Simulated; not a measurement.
# Ga2SiS: what a guessed cell relaxes into, part 2 of 3

Where does this trial cell of Ga2SiS go when cell and atoms are let free?

DFT PBE, scalar-relativistic, plane waves, PAW.

## Step 3: Rough relaxation on the coarse mesh

input.yaml

```yaml
crystal:
  lattice:
    - [3.48762953, 0.0, 0.0]
    - [-1.74381477, 3.02037577, 0.0]
    - [0.0, 0.0, 6.26349935]
  atoms:
    - { symbol: Ga, position: [0.66666667, 0.33333333, 0.76293147] }
    - { symbol: Ga, position: [0.33333333, 0.66666667, 0.23706853] }
    - { symbol: Si, position: [0.0, 0.0, 0.0] }
    - { symbol: S, position: [0.0, 0.0, 0.5] }
basis:
  ecutwfc: 420
kpoints:
  mp_grid: { grid: [6, 6, 4] }
hamiltonian:
  xc: pbe
scf:
  occupations: { method: gaussian, width: 0.1 }
  lower_state_search: "off"
output:
  forces: true
  stress: true
  eigenvalues: true
relax:
  adjacent_minimum: "off"
  f_tol: 0.04
  max_steps: 70
  cell: { stress_tol: 0.4 }
```

Launch:

```console
dft run input.yaml --threads 1 --pin off --max-ram 2048MiB --backend cpu --events-out ev --progress --plain --runs-dir out
```

What it wrote:

```text
Warning: RAYON_NUM_THREADS=1 ignored (pool sized by the plan → 1); use --threads N
Engine: dft, x86_64-unknown-linux-gnu
Pseudopotentials: kind: paw
Pseudopotential: Ga, paw, valence charge 13, recommended cutoff 420 eV (normal), Ga.paw
Pseudopotential: Si, paw, valence charge 4, recommended cutoff 420 eV (normal), Si.paw
Pseudopotential: S, paw, valence charge 6, recommended cutoff 420 eV (normal), S.paw
Functional definition: PBE
  parameter kappa = 0.804
  parameter beta = 0.06672455060314922
  exchange = pbe_x(kappa = kappa, mu = beta*pi^2/3)
  correlation = pbe_c(beta = beta)
Crystal: 4 atoms, lattice volume = 65.979 Å³
Basis set: ecut = 420 eV, 1287 PW (Γ), exchange–correlation on 48×48×90 points (8 copies of the dense FFT grid, shifted against one another)
Bands: 22, of which v1, the nominal top of the filled ones, is band 18 counted from 1 (17 counted from 0)
Symmetry: 12 space group operations
Space group: P-3m1 (ITA 164), of the structure as read, at distance tolerance 4.0e-5 Å
k-points: 24 of 144
Non-local potential: Ga, projectors of the file, l = 0: 2, l = 1: 2, l = 2: 3, l = 3: 1
Non-local potential: Si, projectors of the file, l = 0: 2, l = 1: 2, l = 2: 2
Non-local potential: S, projectors of the file, l = 0: 2, l = 1: 2, l = 2: 2
PAW form: soft (Blöchl's): semilocal exchange-correlation on the pseudo side does not see the compensation charge
PAW one-centre angular grid: Ga, 590 points (default); XC on 64 Gauss nodes
PAW one-centre angular grid: Si, 110 points (default); XC on 64 Gauss nodes
PAW one-centre angular grid: S, 110 points (default); XC on 64 Gauss nodes
Initial density: superposition of atomic densities (neutral atoms: chi_scale 0, normalization atom), corrected by the library's trained network
Initial wavefunctions: pseudopotential atomic-orbital guess
Functional: x = pbe(κ = 0.804, μ = 0.2195149727645171), c = pbe(β = 0.06672455060314922)
SCF iter   1: F=—  HF=-9103.407361 eV  |F-HF|=—  |Δ(HF+E_count)|=         —  Δρ=2.27e-3  dr2=4.02e-3  ethr=1.77e-3  ⟨swp⟩=5.5  Hψ=2393  notcnv=0
preconditioner: auto → Resta (q_TF=auto, 2.466 Å⁻¹)  ε∞=5.1  [insulator: Δε(μ)=0.167 eV  Ē_g=13.599 eV  σ=0.100 eV  W_gap=0.75  n_scr=22 (ndim 8)  ℏωp=27.4 eV  f_vac=0.000  D(μ)=0.88/eV (n_scr^D=2)  ε∞_Penn≈5.1]
SCF iter   2: F=—  HF=-9103.405350 eV  |F-HF|=—  |Δ(HF+E_count)|=   2.01e-3  Δρ=1.42e-3  dr2=1.16e-3  ethr=1.12e-5  ⟨swp⟩=2.0  Hψ=975  notcnv=0
SCF iter   3: F=—  HF=-9103.405351 eV  |F-HF|=—  |Δ(HF+E_count)|=   5.74e-7  Δρ=5.47e-4  dr2=1.61e-4  ethr=3.23e-6  ⟨swp⟩=2.0  Hψ=942  notcnv=0
SCF iter   4: F=—  HF=-9103.405274 eV  |F-HF|=—  |Δ(HF+E_count)|=   7.70e-5  Δρ=1.57e-4  dr2=1.13e-5  ethr=4.47e-7  ⟨swp⟩=2.0  Hψ=941  notcnv=0
SCF iter   5: F=—  HF=-9103.405204 eV  |F-HF|=—  |Δ(HF+E_count)|=   6.97e-5  Δρ=4.74e-5  dr2=8.81e-7  ethr=3.15e-8  ⟨swp⟩=2.0  Hψ=939  notcnv=0
SCF iter   6: F=-9103.405204 eV  HF=-9103.405204 eV  |F-HF|=2.70e-8  |Δ(HF+E_count)|=   4.19e-7  Δρ=8.10e-6  dr2=5.40e-8  ethr=2.78e-10  ⟨swp⟩=4.1  Hψ=2488  notcnv=0
SCF 1 converged in 6 iterations: F = -9103.405204 eV  dr2 = 5.40e-8
relax step   1: F+E_penalty+E_count = -9103.40520433 eV  Δ(F+E_penalty+E_count) = +0.000e0 eV  max|allowed force component| = 5.577e-1 eV/Å  Δτ_max = 0.0000 Å  P = +9.805 GPa  Ω = 65.979 Å³  (6 SCF iters, dr2 threshold 1.00e-7 eV, accepted)
Crystal: 4 atoms, lattice volume = 70.354 Å³
Basis set: ecut = 420 eV, 1359 PW (Γ), exchange–correlation on 48×48×90 points (8 copies of the dense FFT grid, shifted against one another)
Initial density: handed on by an earlier stage of this run
Initial wavefunctions: those handed on with the density
iter 1 solved again at ethr=8.25e-4 eV; its pass at ethr=3.10e-3 eV (dr2=2.97e-1 eV) is discarded
SCF iter   1: F=—  HF=-9103.691415 eV  |F-HF|=—  |Δ(HF+E_count)|=         —  Δρ=8.73e-3  dr2=2.99e-1  ethr=8.25e-4  ⟨swp⟩=1.0  Hψ=3085  notcnv=0
preconditioner: auto → Kerker (q_TF=auto, 2.440 Å⁻¹)  [metal: Δε(μ)=0.087 eV  Ē_g=13.409 eV  σ=0.100 eV  W_gap=0.44  n_scr=22 (ndim 8)  ℏωp=26.6 eV  f_vac=0.000  D(μ)=2.40/eV (n_scr^D=22)]
SCF iter   2: F=—  HF=-9103.658314 eV  |F-HF|=—  |Δ(HF+E_count)|=   3.31e-2  Δρ=4.48e-3  dr2=9.59e-2  ethr=8.25e-4  ⟨swp⟩=1.5  Hψ=543  notcnv=0
SCF iter   3: F=—  HF=-9103.645741 eV  |F-HF|=—  |Δ(HF+E_count)|=   1.26e-2  Δρ=2.55e-3  dr2=6.70e-3  ethr=2.66e-4  ⟨swp⟩=2.9  Hψ=1000  notcnv=0
SCF iter   4: F=—  HF=-9103.642687 eV  |F-HF|=—  |Δ(HF+E_count)|=   3.05e-3  Δρ=1.05e-3  dr2=2.24e-3  ethr=1.86e-5  ⟨swp⟩=2.1  Hψ=913  notcnv=0
SCF iter   5: F=—  HF=-9103.642265 eV  |F-HF|=—  |Δ(HF+E_count)|=   4.22e-4  Δρ=4.49e-4  dr2=2.63e-4  ethr=6.22e-6  ⟨swp⟩=2.0  Hψ=689  notcnv=0
SCF iter   6: F=—  HF=-9103.642194 eV  |F-HF|=—  |Δ(HF+E_count)|=   7.06e-5  Δρ=1.33e-4  dr2=1.20e-5  ethr=7.31e-7  ⟨swp⟩=2.0  Hψ=952  notcnv=0
SCF iter   7: F=-9103.642196 eV  HF=-9103.642196 eV  |F-HF|=2.36e-7  |Δ(HF+E_count)|=   1.77e-6  Δρ=2.43e-5  dr2=3.91e-7  ethr=1.11e-9  ⟨swp⟩=5.1  Hψ=2958  notcnv=0
SCF 2 converged in 7 iterations: F = -9103.642196 eV  dr2 = 3.91e-7
relax step   2: F+E_penalty+E_count = -9103.64219610 eV  Δ(F+E_penalty+E_count) = -2.370e-1 eV  max|allowed force component| = 4.540e-1 eV/Å  Δτ_max = 0.0274 Å  P = +2.901 GPa  Ω = 70.354 Å³  energy of the carried Pulay correction = -1.232e-3 eV  (7 SCF iters, dr2 threshold 4.00e-7 eV, accepted)
Crystal: 4 atoms, lattice volume = 72.701 Å³
Basis set: ecut = 420 eV, 1397 PW (Γ), exchange–correlation on 48×48×90 points (8 copies of the dense FFT grid, shifted against one another)
iter 1 solved again at ethr=3.43e-4 eV; its pass at ethr=3.10e-3 eV (dr2=1.24e-1 eV) is discarded
SCF iter   1: F=—  HF=-9103.735581 eV  |F-HF|=—  |Δ(HF+E_count)|=         —  Δρ=7.11e-3  dr2=1.24e-1  ethr=3.43e-4  ⟨swp⟩=1.0  Hψ=3110  notcnv=0
preconditioner: auto → Kerker (q_TF=auto, 2.427 Å⁻¹)  [metal: Δε(μ)=0.089 eV  Ē_g=13.308 eV  σ=0.100 eV  W_gap=0.47  n_scr=22 (ndim 8)  ℏωp=26.1 eV  f_vac=0.000  D(μ)=1.50/eV (n_scr^D=4)]
SCF iter   2: F=—  HF=-9103.720368 eV  |F-HF|=—  |Δ(HF+E_count)|=   1.52e-2  Δρ=3.74e-3  dr2=4.15e-2  ethr=3.43e-4  ⟨swp⟩=1.1  Hψ=530  notcnv=0
SCF iter   3: F=—  HF=-9103.715870 eV  |F-HF|=—  |Δ(HF+E_count)|=   4.50e-3  Δρ=2.13e-3  dr2=3.65e-3  ethr=1.15e-4  ⟨swp⟩=2.0  Hψ=1002  notcnv=0
SCF iter   4: F=—  HF=-9103.713083 eV  |F-HF|=—  |Δ(HF+E_count)|=   2.79e-3  Δρ=7.67e-4  dr2=8.00e-4  ethr=1.01e-5  ⟨swp⟩=2.5  Hψ=952  notcnv=0
SCF iter   5: F=—  HF=-9103.712912 eV  |F-HF|=—  |Δ(HF+E_count)|=   1.71e-4  Δρ=3.37e-4  dr2=1.66e-4  ethr=2.22e-6  ⟨swp⟩=2.4  Hψ=932  notcnv=0
SCF iter   6: F=—  HF=-9103.712847 eV  |F-HF|=—  |Δ(HF+E_count)|=   6.46e-5  Δρ=9.54e-5  dr2=8.32e-6  ethr=4.61e-7  ⟨swp⟩=2.0  Hψ=952  notcnv=0
SCF iter   7: F=—  HF=-9103.712850 eV  |F-HF|=—  |Δ(HF+E_count)|=   2.61e-6  Δρ=2.36e-5  dr2=5.45e-7  ethr=2.31e-8  ⟨swp⟩=2.0  Hψ=945  notcnv=0
SCF iter   8: F=-9103.712850 eV  HF=-9103.712850 eV  |F-HF|=7.15e-9  |Δ(HF+E_count)|=   1.70e-7  Δρ=7.64e-6  dr2=3.81e-8  ethr=1.11e-9  ⟨swp⟩=6.9  Hψ=2860  notcnv=0
SCF 3 converged in 8 iterations: F = -9103.712850 eV  dr2 = 3.81e-8
relax step   3: F+E_penalty+E_count = -9103.71285019 eV  Δ(F+E_penalty+E_count) = -7.065e-2 eV  max|allowed force component| = 1.778e-1 eV/Å  Δτ_max = 0.0491 Å  P = -0.018 GPa  Ω = 72.701 Å³  energy of the carried Pulay correction = -1.861e-3 eV  (8 SCF iters, dr2 threshold 4.00e-7 eV, accepted)
Crystal: 4 atoms, lattice volume = 72.769 Å³
Basis set: ecut = 420 eV, 1409 PW (Γ), exchange–correlation on 48×48×90 points (8 copies of the dense FFT grid, shifted against one another)
iter 1 solved again at ethr=1.50e-4 eV; its pass at ethr=3.10e-3 eV (dr2=5.39e-2 eV) is discarded
SCF iter   1: F=—  HF=-9103.718798 eV  |F-HF|=—  |Δ(HF+E_count)|=         —  Δρ=5.30e-3  dr2=5.46e-2  ethr=1.50e-4  ⟨swp⟩=2.0  Hψ=3290  notcnv=0
preconditioner: auto → Kerker (q_TF=auto, 2.426 Å⁻¹)  [metal: Δε(μ)=0.081 eV  Ē_g=13.283 eV  σ=0.100 eV  W_gap=0.43  n_scr=22 (ndim 8)  ℏωp=26.1 eV  f_vac=0.000  D(μ)=1.42/eV (n_scr^D=4)]
SCF iter   2: F=—  HF=-9103.712729 eV  |F-HF|=—  |Δ(HF+E_count)|=   6.07e-3  Δρ=2.79e-3  dr2=1.85e-2  ethr=1.50e-4  ⟨swp⟩=1.0  Hψ=529  notcnv=0
SCF iter   3: F=—  HF=-9103.710709 eV  |F-HF|=—  |Δ(HF+E_count)|=   2.02e-3  Δρ=1.21e-3  dr2=1.29e-3  ethr=5.13e-5  ⟨swp⟩=2.0  Hψ=931  notcnv=0
SCF iter   4: F=—  HF=-9103.709920 eV  |F-HF|=—  |Δ(HF+E_count)|=   7.89e-4  Δρ=4.53e-4  dr2=2.99e-4  ethr=3.59e-6  ⟨swp⟩=2.2  Hψ=931  notcnv=0
SCF iter   5: F=—  HF=-9103.709876 eV  |F-HF|=—  |Δ(HF+E_count)|=   4.43e-5  Δρ=1.65e-4  dr2=4.49e-5  ethr=8.31e-7  ⟨swp⟩=2.6  Hψ=874  notcnv=0
SCF iter   6: F=—  HF=-9103.709867 eV  |F-HF|=—  |Δ(HF+E_count)|=   9.54e-6  Δρ=5.52e-5  dr2=2.67e-6  ethr=1.25e-7  ⟨swp⟩=2.0  Hψ=938  notcnv=0
SCF iter   7: F=-9103.709867 eV  HF=-9103.709867 eV  |F-HF|=5.93e-8  |Δ(HF+E_count)|=   4.45e-7  Δρ=1.32e-5  dr2=1.40e-7  ethr=1.11e-9  ⟨swp⟩=7.3  Hψ=2995  notcnv=0
SCF 4 converged in 7 iterations: F = -9103.709867 eV  dr2 = 1.40e-7
relax step   4: F+E_penalty+E_count = -9103.70986706 eV  Δ(F+E_penalty+E_count) = +2.983e-3 eV  max|allowed force component| = 2.690e-2 eV/Å  Δτ_max = 0.0426 Å  P = -0.441 GPa  Ω = 72.769 Å³  energy of the carried Pulay correction = -1.879e-3 eV  (7 SCF iters, dr2 threshold 4.00e-7 eV, rejected (line search))
Crystal: 4 atoms, lattice volume = 72.735 Å³
iter 1 solved again at ethr=2.50e-5 eV; its pass at ethr=3.10e-3 eV (dr2=9.00e-3 eV) is discarded
SCF iter   1: F=—  HF=-9103.727449 eV  |F-HF|=—  |Δ(HF+E_count)|=         —  Δρ=1.80e-3  dr2=8.62e-3  ethr=2.50e-5  ⟨swp⟩=2.0  Hψ=3267  notcnv=0
preconditioner: auto → Kerker (q_TF=auto, 2.427 Å⁻¹)  [metal: Δε(μ)=0.109 eV  Ē_g=13.235 eV  σ=0.100 eV  W_gap=0.50  n_scr=22 (ndim 8)  ℏωp=26.1 eV  f_vac=0.000  D(μ)=1.36/eV (n_scr^D=4)]
SCF iter   2: F=—  HF=-9103.726545 eV  |F-HF|=—  |Δ(HF+E_count)|=   9.04e-4  Δρ=9.82e-4  dr2=3.16e-3  ethr=2.39e-5  ⟨swp⟩=1.0  Hψ=528  notcnv=0
preconditioner: auto → Resta (q_TF=auto, 2.427 Å⁻¹)  ε∞=4.9  [insulator: Δε(μ)=0.117 eV  Ē_g=13.242 eV  σ=0.100 eV  W_gap=0.53  n_scr=22 (ndim 8)  ℏωp=26.1 eV  f_vac=0.000  D(μ)=1.32/eV (n_scr^D=2)  ε∞_Penn≈4.9]
SCF iter   3: F=—  HF=-9103.726074 eV  |F-HF|=—  |Δ(HF+E_count)|=   4.71e-4  Δρ=3.77e-4  dr2=7.87e-5  ethr=8.78e-6  ⟨swp⟩=2.9  Hψ=946  notcnv=0
SCF iter   4: F=—  HF=-9103.726030 eV  |F-HF|=—  |Δ(HF+E_count)|=   4.38e-5  Δρ=1.48e-4  dr2=2.25e-5  ethr=2.19e-7  ⟨swp⟩=2.0  Hψ=955  notcnv=0
SCF iter   5: F=—  HF=-9103.726026 eV  |F-HF|=—  |Δ(HF+E_count)|=   4.44e-6  Δρ=7.42e-5  dr2=5.66e-6  ethr=6.24e-8  ⟨swp⟩=2.0  Hψ=820  notcnv=0
SCF iter   6: F=—  HF=-9103.726022 eV  |F-HF|=—  |Δ(HF+E_count)|=   3.29e-6  Δρ=1.76e-5  dr2=3.47e-7  ethr=1.57e-8  ⟨swp⟩=2.0  Hψ=949  notcnv=0
SCF iter   7: F=—  HF=-9103.726025 eV  |F-HF|=—  |Δ(HF+E_count)|=   2.58e-6  Δρ=3.36e-6  dr2=1.13e-8  ethr=9.64e-10  ⟨swp⟩=2.0  Hψ=946  notcnv=0
SCF iter   8: F=-9103.726025 eV  HF=-9103.726025 eV  |F-HF|=1.87e-10  |Δ(HF+E_count)|=   4.80e-9  Δρ=5.01e-7  dr2=1.66e-10  ethr=7.11e-12  ⟨swp⟩=5.7  Hψ=2612  notcnv=0
SCF 5 converged in 8 iterations: F = -9103.726025 eV  dr2 = 1.66e-10
relax step   5: F+E_penalty+E_count = -9103.72602482 eV  Δ(F+E_penalty+E_count) = -1.317e-2 eV  max|allowed force component| = 1.570e-3 eV/Å  Δτ_max = 0.0320 Å  P = -0.329 GPa  Ω = 72.735 Å³  energy of the carried Pulay correction = -1.870e-3 eV  (8 SCF iters, accepted)
Crystal: 4 atoms, lattice volume = 72.542 Å³
iter 1 solved again at ethr=1.04e-6 eV; its pass at ethr=3.10e-3 eV (dr2=3.73e-4 eV) is discarded
SCF iter   1: F=—  HF=-9103.726554 eV  |F-HF|=—  |Δ(HF+E_count)|=         —  Δρ=3.10e-4  dr2=3.72e-4  ethr=1.04e-6  ⟨swp⟩=2.0  Hψ=2871  notcnv=0
preconditioner: auto → Resta (q_TF=auto, 2.428 Å⁻¹)  ε∞=4.9  [insulator: Δε(μ)=0.115 eV  Ē_g=13.254 eV  σ=0.100 eV  W_gap=0.52  n_scr=22 (ndim 8)  ℏωp=26.2 eV  f_vac=0.000  D(μ)=1.31/eV (n_scr^D=2)  ε∞_Penn≈4.9]
SCF iter   2: F=—  HF=-9103.726493 eV  |F-HF|=—  |Δ(HF+E_count)|=   6.08e-5  Δρ=1.08e-4  dr2=1.75e-5  ethr=1.03e-6  ⟨swp⟩=1.9  Hψ=592  notcnv=0
SCF iter   3: F=—  HF=-9103.726492 eV  |F-HF|=—  |Δ(HF+E_count)|=   1.48e-6  Δρ=4.78e-5  dr2=1.75e-6  ethr=4.87e-8  ⟨swp⟩=3.0  Hψ=967  notcnv=0
SCF iter   4: F=-9103.726492 eV  HF=-9103.726492 eV  |F-HF|=9.88e-8  |Δ(HF+E_count)|=   6.17e-8  Δρ=1.20e-5  dr2=2.18e-7  ethr=1.11e-9  ⟨swp⟩=6.3  Hψ=2515  notcnv=0
SCF 6 converged in 4 iterations: F = -9103.726492 eV  dr2 = 2.18e-7
relax step   6: F+E_penalty+E_count = -9103.72649158 eV  Δ(F+E_penalty+E_count) = -4.668e-4 eV  max|allowed force component| = 1.065e-3 eV/Å  Δτ_max = 0.0014 Å  P = -0.165 GPa  Ω = 72.542 Å³  energy of the carried Pulay correction = -1.819e-3 eV  (4 SCF iters, dr2 threshold 4.00e-7 eV, accepted)
Basis set: ecut = 420 eV, 1409 PW (Γ), exchange–correlation on 48×48×96 points (8 copies of the dense FFT grid, shifted against one another)
Initial wavefunctions: pseudopotential atomic-orbital guess (no wavefunctions were taken with the density)
iter 1 solved again at ethr=4.09e-7 eV; its pass at ethr=3.10e-3 eV (dr2=1.47e-4 eV) is discarded
SCF iter   1: F=—  HF=-9103.723603 eV  |F-HF|=—  |Δ(HF+E_count)|=         —  Δρ=1.20e-3  dr2=2.58e-5  ethr=4.09e-7  ⟨swp⟩=2.4  Hψ=3580  notcnv=0
preconditioner: auto → Resta (q_TF=auto, 2.428 Å⁻¹)  ε∞=4.9  [insulator: Δε(μ)=0.119 eV  Ē_g=13.256 eV  σ=0.100 eV  W_gap=0.53  n_scr=22 (ndim 8)  ℏωp=26.2 eV  f_vac=0.000  D(μ)=1.29/eV (n_scr^D=2)  ε∞_Penn≈4.9]
SCF iter   2: F=—  HF=-9103.727796 eV  |F-HF|=—  |Δ(HF+E_count)|=   4.19e-3  Δρ=6.08e-4  dr2=6.74e-6  ethr=7.17e-8  ⟨swp⟩=2.0  Hψ=669  notcnv=0
SCF iter   3: F=—  HF=-9103.729208 eV  |F-HF|=—  |Δ(HF+E_count)|=   1.41e-3  Δρ=2.28e-5  dr2=2.25e-7  ethr=1.87e-8  ⟨swp⟩=2.4  Hψ=768  notcnv=0
SCF iter   4: F=—  HF=-9103.729209 eV  |F-HF|=—  |Δ(HF+E_count)|=   8.42e-7  Δρ=4.17e-6  dr2=8.44e-9  ethr=6.26e-10  ⟨swp⟩=2.0  Hψ=953  notcnv=0
SCF iter   5: F=-9103.729209 eV  HF=-9103.729209 eV  |F-HF|=1.18e-9  |Δ(HF+E_count)|=   1.52e-9  Δρ=1.40e-6  dr2=1.12e-9  ethr=7.11e-12  ⟨swp⟩=4.1  Hψ=1940  notcnv=0
SCF 7 converged in 5 iterations: F = -9103.729209 eV  dr2 = 1.12e-9
relax step   7: F+E_penalty+E_count = -9103.72920862 eV  Δ(F+E_penalty+E_count) = -2.717e-3 eV  max|allowed force component| = 9.600e-4 eV/Å  Δτ_max = 0.0000 Å  P = -0.130 GPa  Ω = 72.542 Å³  stress off target by 1.48e-1 GPa  SCF on the basis re-selected at this cell (its energy is not comparable with the rows above)  (5 SCF iters)
basis re-selected at this cell: Δ(F+E_penalty+E_count) = -2.717e-3 eV, ΔP = +0.035 GPa vs the last step (what re-selecting the basis moved, of the pressure what is left beyond the Pulay correction that the steps carried, after the strain that the cell walked since its last selection, with what the two solves' SCF thresholds leave and, on support functions, any second-order correction that the steps lacked; it is no measure of the basis error at this ecutwfc). The dense FFT grid was sized anew with the basis: this SCF ran on 24×24×48 points, the steps before it on 24×24×45, so part of this shift can come from that change (see relax.cell in the input reference). This SCF's stress stands 1.48e-1 GPa from its target on what of the cell is left free (relax.cell.stress_tol is 4.00e-1 GPa) and its largest allowed force component is 9.60e-4 eV/Å (relax.f_tol is 4.00e-2 eV/Å): within both
SCF converged after 5 iterations
Free energy (F): -9103.729209 eV
Harris-Foulkes:  -9103.729209 eV  (|F-HF|=1.18e-9)
Internal energy: -9103.722744 eV  (E = F + TS)
E sigma→0 (E₀):  -9103.725976 eV
Entropy (-TS):   -0.006465 eV (-1.616 meV/atom)
Fermi energy:    8.978365 eV
--- Per-component energies (eV) ---
  E_band       = -66.324778
  E_kinetic    = 374.653968
  E_local      = -4094.503671  (includes V_loc(G=0)·N_el)
  E_nonlocal   = 902.392584
  E_hartree    = 1912.827207
  E_xc         = -289.940688
  E_vxc        = -249.220697  (∫ρ·V_xc dr)
  E_paw        = -5087.644401  (= ΣΔE_a)
  E_vpaw       = -825.301668  (= ΣTr[D̂ρ^β])
  E_aug_tail   = -0.000211  (compensation charges beyond the density's cutoff)
  E_ewald      = -2821.507533
  E_smearing   = -0.006465  (= −TS)
  E_closure    = -0.000000  (closes the sum)
  Σ components = -9103.729209   (vs F -9103.729209, Δ=0.00e0)
--- Forces (eV/Å), atoms counted from 1 ---
  atom   1  Ga    -0.00000000     0.00000000    -0.00096003
  atom   2  Ga     0.00000000    -0.00000000     0.00096003
  atom   3  Si     0.00000000    -0.00000000     0.00000000
  atom   4  S      0.00000000     0.00000000     0.00000000
  max |Σ_I F_I| component: 1.85e-17 eV/Å
--- Stress (GPa, compression-positive) ---
       -0.148147       0.000000      -0.000000
        0.000000      -0.148147      -0.000000
       -0.000000      -0.000000      -0.092855
  P = ⅓ Tr σ = -0.1297 GPa (-1.297 kbar)
--- Band table (eV; the first three rows and the last of 24) ---
  k-point 0: bands = ["-6.0388", "-6.0377", "-6.0377", "-6.0306", "-6.0306", "-6.0088", "-6.0001", "-6.0001", "-5.9913", "-5.9913", "-5.6694", "-1.4659", "0.1568", "6.8630", "7.3713", "7.3713", "8.0523", "11.7664", "11.7664", "13.0175", "13.0175", "13.4882"]
  k-point 1: bands = ["-6.0375", "-6.0375", "-6.0322", "-6.0322", "-6.0309", "-6.0105", "-5.9983", "-5.9983", "-5.9918", "-5.9918", "-5.6444", "-1.9240", "1.1018", "5.0617", "7.3784", "7.3784", "9.6516", "11.5910", "11.5910", "12.5867", "13.4228", "13.4228"]
  k-point 2: bands = ["-6.0365", "-6.0365", "-6.0345", "-6.0345", "-6.0208", "-6.0150", "-5.9956", "-5.9956", "-5.9932", "-5.9932", "-5.6173", "-2.2254", "2.7206", "3.1077", "7.3855", "7.3855", "10.8568", "11.4576", "11.4576", "11.7602", "14.1601", "14.1601"]
  k-point 23: bands = ["-6.2191", "-6.0577", "-6.0427", "-6.0427", "-6.0238", "-6.0233", "-5.9949", "-5.9949", "-5.9621", "-5.9621", "-3.6838", "1.8208", "2.4990", "2.4990", "4.2268", "4.2268", "5.8455", "7.2637", "9.5899", "9.5899", "10.3631", "10.3631"]
--- Relaxed structure (6 steps of the walk, 5 accepted, 1 SCFs on fresh bases) ---
  F+E_penalty+E_count = -9103.72920862 eV   max|allowed force component| = 9.600e-4 eV/Å   (the final SCF, on the basis selected at the relaxed cell)
  cell:  # Å, volume = 72.5421 Å³
    - [3.50095815138491, 2.897783628224335e-9, 3.1833398815439724e-17]
    - [-1.7504790782020092, 3.031918695236647, -1.0611132945241034e-17]
    - [5.717019858528962e-17, 1.1002409882665936e-17, 6.834167613441037]
  atoms:
    - { symbol: Ga, position: [0.6666666666666666, 0.3333333333333333, 0.7458474965872339] }
    - { symbol: Ga, position: [0.33333333333333326, 0.6666666666666665, 0.25415250341276613] }
    - { symbol: Si, position: [2.650618892737456e-34, -1.8315711611082532e-34, 0.0] }
    - { symbol: S, position: [-1.5407439555097887e-33, 0.0, 0.5] }
```

It took 20 s on 1 thread of Intel Xeon Platinum 8488C (Sapphire Rapids), shared host; peak memory 0.42 GiB.

Step by step:

```csv
step,energy from step 1 (eV/cell),largest force component (eV/Å),pressure (GPa),volume (Å³)
1,0.0000,0.5577,9.80,65.98
2,-0.2370,0.4540,2.90,70.35
3,-0.3076,0.1778,-0.02,72.70
4,-0.3047,0.0269,-0.44,72.77
5,-0.3208,0.0016,-0.33,72.73
6,-0.3213,0.0011,-0.16,72.54
7,-0.3240,0.0010,-0.13,72.54
```

Step 1 is the start. Step 7 repeats the geometry before it on a plane-wave basis chosen anew for that cell, so its energy need not be comparable with the rows above. Step 4 was tried and not accepted.

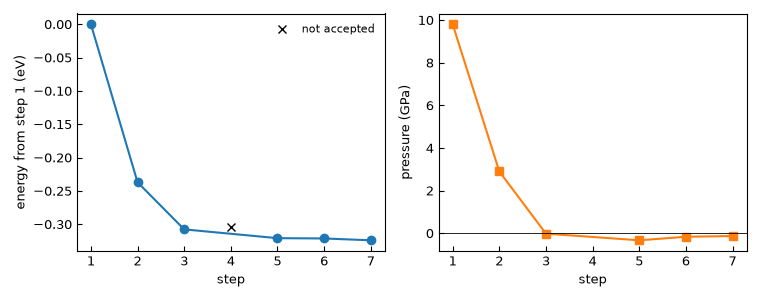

Energy and pressure along the relaxation.

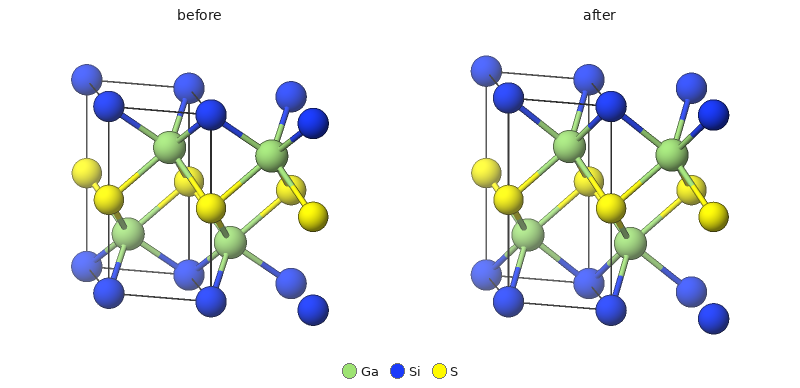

The structure before (left) and after (right) the relaxation, drawn at the same scale.

|  | before | after | change |
| --- | --- | --- | --- |
| a (Å) | 3.488 | 3.501 | +0.4 % |
| b (Å) | 3.488 | 3.501 | +0.4 % |
| c (Å) | 6.263 | 6.834 | +9.1 % |
| volume (Å³/atom) | 16.49 | 18.14 | +9.9 % |
| shortest distance (Å) | 2.502 | 2.628 | +5.1 % |
| space group (0.01 Å) | P-3m1 | P-3m1 | same |

The run keeps the 12 symmetry operations of the start, so it could not have lowered the symmetry.

(Part 2 of 3 ends here.)
